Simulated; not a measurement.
# Phonon transport in TlCl (Pm-3m), part 2 of 2

How well does the lattice of TlCl conduct heat?

DFT PBE, scalar-relativistic, plane waves, PAW.

So far. Step 2 (A first coarse run): The start is under 1.3 GPa at this level and looks like an insulator or semiconductor on this mesh. Step 4 (Relaxing to small residual forces and stress): The residual pressure is 2.0e-4 GPa, small enough for phonons. The relaxed cell has a = 3.900 Å (conventional setting).

The database entry behind the starting cell differs from later determinations by our own check (0.1 to 0.3 % short, probably kX units), so it need not match the best structure at ambient conditions.

**5. Stability check by linear response**

Third-order constants cost many supercell runs, so a linear-response run first checks that the crystal is harmonically stable.

The input, input.yaml:

```yaml
crystal:
  lattice:
    - [3.8997994455, 0.0, 0.0]
    - [0.0, 3.8997994455, 0.0]
    - [0.0, 0.0, 3.8997994455]
  atoms:
    - { symbol: Tl, position: [0.0, 0.0, 0.0] }
    - { symbol: Cl, position: [0.5, 0.5, 0.5] }
kpoints:
  mp_grid: { grid: [6, 6, 6] }
hamiltonian:
  xc: pbe
scf:
  occupations: { method: fixed }
output:
  eigenvalues: true
phonons:
  method: dfpt
  dielectric: true
  rigid_motions: translations
  qmesh: [3, 3, 3]
  temperatures: { t_max: 1000, t_step: 50 }
  qpath:
    path:
      - [[0.0, 0.0, 0.0], [0.0, 0.5, 0.0], [0.5, 0.5, 0.0], [0.0, 0.0, 0.0], [0.5, 0.5, 0.5], [0.0, 0.5, 0.0]]
      - [[0.5, 0.5, 0.5], [0.5, 0.5, 0.0]]
    npoints: 10
```

Command:

```sh
dft run input.yaml --threads 8 --pin off --max-ram 30720MiB --backend cpu --events-out ev --progress --plain --runs-dir out
```

Numbers of over 12 decimals in the logs are rounded to 6 here.

Output:

```text
[...]
Crystal: 2 atoms, lattice volume = 59.310 Å³
Basis set: ecut = 420 eV, 1189 PW (Γ), exchange–correlation on 54×54×54 points (8 copies of the dense FFT grid, shifted against one another)
Bands: 14, of which v1, the nominal top of the filled ones, is band 10 counted from 1 (9 counted from 0)
Symmetry: 48 space group operations
k-points: 40 of 216 (irreducible under 8 space group operations, time reversal used)
[...]
SCF iter   1: F=—  HF=-12525.610516 eV  |F-HF|=—  |Δ(HF+E_count)|=         —  Δρ=5.34e-4  dr2=2.11e-4  ethr=1.77e-3  ⟨swp⟩=4.0  Hψ=2506  notcnv=0  defer=50
[...]
SCF iter  10: F=-12525.609610 eV  HF=-12525.609610 eV  |F-HF|=2.73e-11  |Δ(HF+E_count)|=   1.71e-8  Δρ=1.62e-7  dr2=3.07e-11  ethr=1.00e-12  ⟨swp⟩=6.0  Hψ=3412  notcnv=0
SCF 1 converged in 10 iterations: F = -12525.609610 eV  dr2 = 3.07e-11
[...]
DFPT response loops at Γ: preconditioner auto → none (the input reference at scf.mixing.eps_inf says where Resta's filter doesn't serve); β = 0.50; Broyden in place of MSR1
── the response to a field inside a basis, on 6×6×6 k-points: an SCF that follows is theirs, and a resumed run solves both again ──
Bands: 11, of which v1, the nominal top of the filled ones, is band 10 counted from 1 (9 counted from 0)
k-points: 10 of 216
[...]
Eigensolver: Dense (10 Hₖ)
SCF iter   1: F=—  HF=-12525.608693 eV  |F-HF|=—  |Δ(HF+E_count)|=         —  Δρ=7.56e-5  dr2=7.07e-7  ethr=1.00e-1
[...]
SCF iter   3: F=-12525.608694 eV  HF=-12525.608694 eV  |F-HF|=4.01e-9  |Δ(HF+E_count)|=   2.00e-7  Δρ=1.24e-5  dr2=3.80e-8  ethr=7.07e-10
SCF 1 converged in 3 iterations: F = -12525.608694 eV  dr2 = 3.80e-8
[...]
WARN: field response: ε∞ stands inside a basis, on 6×6×6 points; the force constants stand on the 6×6×6 k-mesh, whose period is 11.29 times the interband length at k = (0.0000, 0.0000, -0.5000), direct gap 2.197 eV, under 14: take them and everything formed from them as unconverged, and compare with a denser kpoints.mp_grid
NSCF: frozen V_eff on 20 k-points
[...]
DFPT response loops at q = (0, 0, 0.333333) (fractional): preconditioner auto → Resta (q_TF=auto, 2.276 Å⁻¹)  ε∞=5.2 (no band partly filled); β = 1.00, the filter's whole step (`scf.mixing.beta` (0.50) is not read by the response loops at its default; to damp them type it under 1.00, their step now; it binds the ground state too); Broyden in place of MSR1
[...]
SCF converged after 10 iterations
Free energy (F): -12525.609610 eV
[...]
Internal energy: -12525.609610 eV  (E = F + TS)
E sigma→0 (E₀):  -12525.609610 eV
Fermi energy:    4.535212 eV
[...]
--- Band table (eV; the first three rows and the last of 40) ---
  k-point 0: bands = [... 6 lower, 0.1008, 3.2340, 3.2340, 3.2340, 12.1620, 12.1620, 12.1620, 12.4514]
  k-point 1: bands = [... 6 lower, -0.0843, 3.3252, 3.3252, 3.4155, 10.1143, 11.8911, 11.8911, 12.6234]
  k-point 2: bands = [... 6 lower, -0.4404, 3.5176, 3.5176, 3.9828, 7.8947, 11.3451, 11.3451, 13.0844]
  k-point 39: bands = [... 6 lower, 2.3267, 2.7627, 2.7627, 2.7627, 7.2526, 7.2526, 7.2526, 17.0998]
--- Phonons (Γ-DFPT): 2 representative perturbations + reference, on 40 of 216 k-points (Σ response iterations 6) ---
  k mesh reduced under 8 symmetry operations, with k and −k counted as one. Each operation leaves every solved perturbation unchanged. A smaller set is not considered because the run solves the response to a homogeneous field
  ASR residual: 1.758e-4 → 0.000e0 eV/Å²; symmetrization residual: 7.649e-6 eV/Å²
  ASR residual per site (eV/Å²): 2.76e-5 1.76e-4
  Γ frequencies (cm⁻¹): 0.00 0.00 0.00 18.29 18.29 18.29
  ε∞ (high-frequency dielectric tensor):
        5.047885     0.000000     0.000000
        0.000000     5.047885     0.000000
        0.000000     0.000000     5.047885
  ε⁰ (static dielectric tensor: ions relaxed, cell fixed):
      328.471074     0.000000     0.000000
        0.000000   328.471074    -0.000000
        0.000000    -0.000000   328.471074
  ε⁰ − ε∞ (ionic part):
      323.423190     0.000000     0.000000
        0.000000   323.423190    -0.000000
        0.000000    -0.000000   323.423190
  softest optical mode at Γ: 18.29 cm⁻¹; the repairs (sum rule, projections) moved no ω² at Γ by more than (1.30 cm⁻¹)²
  Born effective charges Z* (e; rows j = field, columns β = displacement):
    site 0:
         1.98514    0.00000    0.00000
         0.00000    1.98514    0.00000
         0.00000   -0.00000    1.98514
    site 1:
        -1.98514   -0.00000    0.00000
        -0.00000   -1.98514    0.00000
         0.00000    0.00000   -1.98514
  Z* charge neutrality: 4.026e-3 e pre-enforcement
  solved inside a basis spanned on kpoints, on 6×6×6 k-points, its susceptibility summed on 10×10×10: ε∞ is read to err by 1.8e-2, Z* by 1.7e-2 e (field_mesh: kpoints solves on kpoints); Z* is corrected for what the basis lacks
  optical modes at Γ without the LO–TO term, one row a degenerate level:
      ω (cm⁻¹)  modes    IR ((D/Å)²/amu)
         18.29      3             9.0285
  optical modes at Γ + LO–TO along q̂ = [1.0000, 0.0000, 0.0000]:
      ω (cm⁻¹)  modes    IR ((D/Å)²/amu)
         18.29      2             6.0190
        147.56      1             3.0095
  optical modes at Γ + LO–TO along q̂ = [0.0000, 1.0000, 0.0000]:
      ω (cm⁻¹)  modes    IR ((D/Å)²/amu)
         18.29      2             6.0190
        147.56      1             3.0095
  optical modes at Γ + LO–TO along q̂ = [0.0000, 0.0000, 1.0000]:
      ω (cm⁻¹)  modes    IR ((D/Å)²/amu)
         18.29      2             6.0190
        147.56      1             3.0095
--- Phonons (arbitrary-q DFPT): 4 irreducible q on the 3×3×3 mesh ---
  q = [0.0000, 0.0000, 0.0000] (star 1, of the zone-centre solve; hermiticity 4.11e-4, symmetrization 2.47e-11): -0.00 -0.00 0.00 18.29 18.29 18.29
  q = [0.0000, 0.0000, 0.3333] (star 6, 4 solved perturbations in 312 linear systems a pass and spin channel, the states on 96 of 216 k-point pairs; hermiticity 3.77e-6, symmetrization 9.62e-11): -4.58 -4.58 56.69 58.60 58.60 151.89
[...]
q = [0.3333, 0.3333, 0.3333] (star 8, 2 solved perturbations on 126 of 216 k-point pairs; hermiticity 6.65e-6, symmetrization 1.00e-11): 34.27 34.27 38.43 93.69 101.73 101.73
  sum rule: each row above includes the acoustic sum rule's correction from the zone centre's row sums; it moved no ω² by more than (1.16 cm⁻¹)²
  mesh force constants: q→R imaginary residual 0.00e0; ASR residual 1.758e-4 → 0.000e0 eV/Å²; symmetrization residual 8.882e-16 eV/Å²
  interpolated dispersion: 63 rows × 6 modes
  density of states and harmonic sums: on the 18×18×18 q-mesh, interpolated from the force constants of a 3×3×3 supercell (with the dipole–dipole term)
  largest difference from the sums on the solved wave vectors: F 2.45e-1 eV, S 3.03e-4 and C_V 5.85e-5 eV/K
  zero-point energy: 0.021595 eV/cell   skipped modes (ω ≤ 0): 83, of them read as no rigid motion or as one in doubt: 80 (3.205e-1 modes/cell left out, lowest -16.33 cm⁻¹)   left out of the sums: 5.35e-2 of the cell's modes: C_V's classical limit lies that fraction below 3 k_B per atom; for a crystal, a wire or a layer, F and S can be off by more, and a phonons.interpolated_qmesh denser along its periods is the remedy for the sampling
```

It took 17 s on 8 threads of Arm Neoverse V1, shared host; peak memory 0.64 GiB.

Numbers from this step:

```yaml
gap_on_the_k_mesh: 2.197 eV
gamma_frequencies: 0, 0, 0, 18.29, 18.29, 18.29 cm⁻¹ (negative: imaginary)
lowest_frequency_on_the_path: -16.33 cm⁻¹
point_group: m-3m
highest_frequency: 153.3 cm⁻¹
```

LO-TO term included. Phonon branches along the path, in cm⁻¹:

```tsv
point	branch 1	branch 2	branch 3	branch 4	branch 5	branch 6
Γ	0	0	0	18	18	148
X	-6	-6	65	67	67	153
M	-16	40	40	44	76	76
Γ	0	0	0	18	18	148
R	40	40	40	122	122	122
X	-6	-6	65	67	67	153
jump to R	40	40	40	122	122	122
M	-16	40	40	44	76	76
```

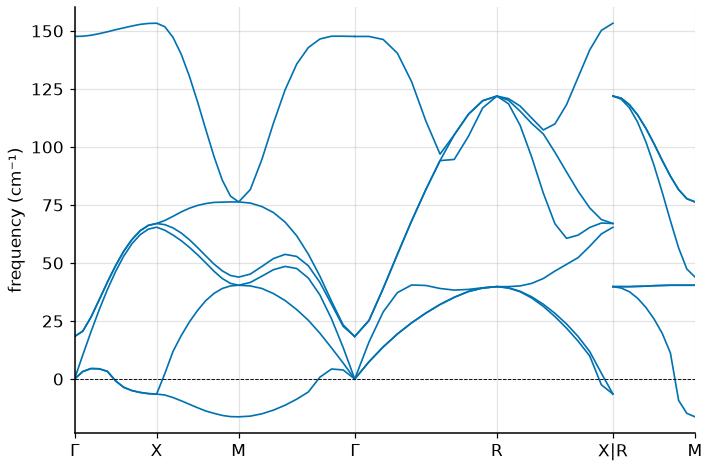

Phonon branches along the path.

The phonon density of states has structure finer than the step of the table below, so its rows give means over 10 cm⁻¹, whole bins alone (the curve runs from -17 to 153 cm⁻¹). Peaks (cm⁻¹: height): 39.0: 0.0891, 61.0: 0.0774, 107.0: 0.0415, 147.0: 0.0297.

Tetrahedra on 18 18 18, mean over bins of 2 cm⁻¹. Phonon density of states against wavenumber; means over each step:

```tsv
wavenumber (cm⁻¹)	phonon density of states (1/cm⁻¹/cell)
-10	0.0197
0	0.0223
10	0.0328
20	0.0439
30	0.0561
40	0.0790
50	0.0674
60	0.0646
70	0.0400
80	0.0349
90	0.0234
100	0.0250
110	0.0313
120	0.0164
130	0.0133
140	0.0161
```

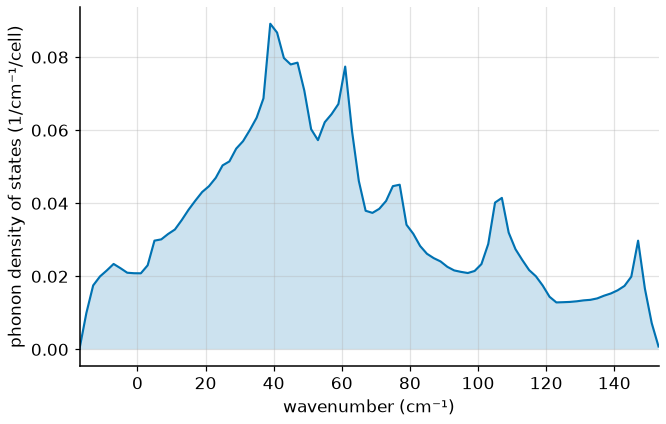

Phonon density of states, plotted against wavenumber.

Lowest modes at the softest wavevector of the mesh; phase exp(i q.(R + tau)). Modes at q = (0.333, 0.000, 0.333), with each element's share of the kinetic energy (negative means imaginary):

```tsv
mode	frequency (cm⁻¹)	Tl %	Cl %
1	-12.8	100	0
2	35.9	100	0
3	47.8	99	1
4	52.7	0	100
5	70.5	0	100
6	115.3	1	99
```

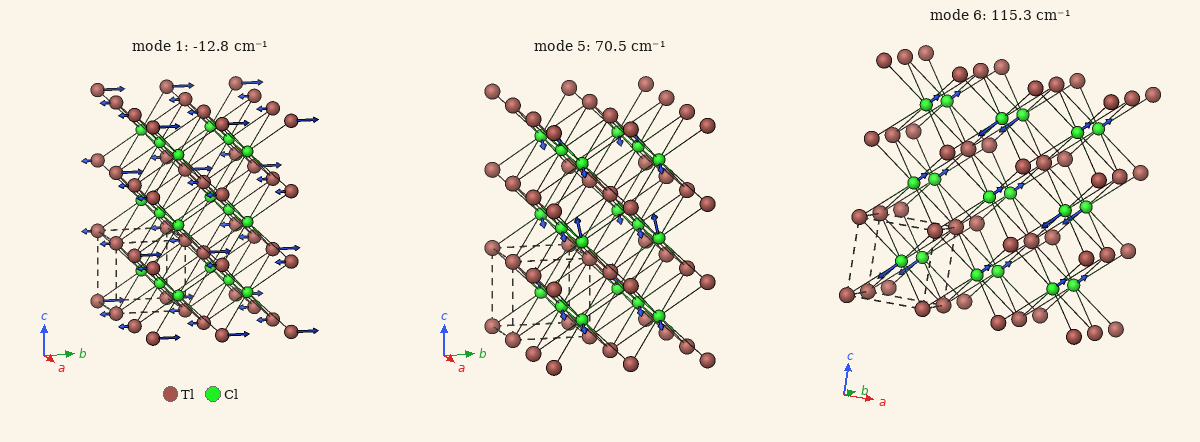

Displacement patterns of modes 1, 5 and 6 at q = (0.333, 0.000, 0.333); arrows are exaggerated. 3×2×3 cells are drawn. Some periodic images of atoms are drawn too.

Born charge (rows field, columns displacement) (e), principal values of the symmetric part by kind of site:

```tsv
atom	atoms with these values	low	middle	high	mean
Tl1	1	1.99	1.99	1.99	1.99
Cl2	1	-1.99	-1.99	-1.99	-1.99
```

In full for Cl2:

```
-1.99  0.00  0.00
 0.00 -1.99  0.00
 0.00  0.00 -1.99
```

ε∞:

```
5.05 0.00 0.00
0.00 5.05 0.00
0.00 0.00 5.05
```

The lowest solved frequency is -12.8 cm⁻¹, so the cell is unstable here and gives no valid free energy.

**6. Outcome**

```json
{"lowest frequency at the solved wavevectors": "-12.8 cm⁻¹", "conductivity": "not obtained"}
```

**Reading.** No conductivity was obtained: the harmonic spectrum has imaginary modes, so lifetimes built on it are undefined. A phase that is stabilised by thermal motion needs phonons at temperature first. The softest solved mode is 13i cm⁻¹ at q = (0, 0.333, 0.333), and 1 of 4 solved wavevectors carry a mode beyond 8i cm⁻¹. The starting cell comes from a crystallographic database, so the instability may belong to the level of theory or to the 0 K harmonic picture and not to the crystal; this functional changes the volume by +5 % against that cell. The log warns that the k-mesh is coarse for the response calculation and asks for a check on a denser one.

[Logs are printed without paths, hosts, clocks, repeated set-up lines and the standing remarks that a program may print on its own settings, such as how far it seeks lower states.]

[Hosts, paths, dates, database ids (printed as entryN), source tags and the programs' standing remarks are cut or masked in the printed files.]

[A step with changed settings may run another functional than the one named; its input shows which.]
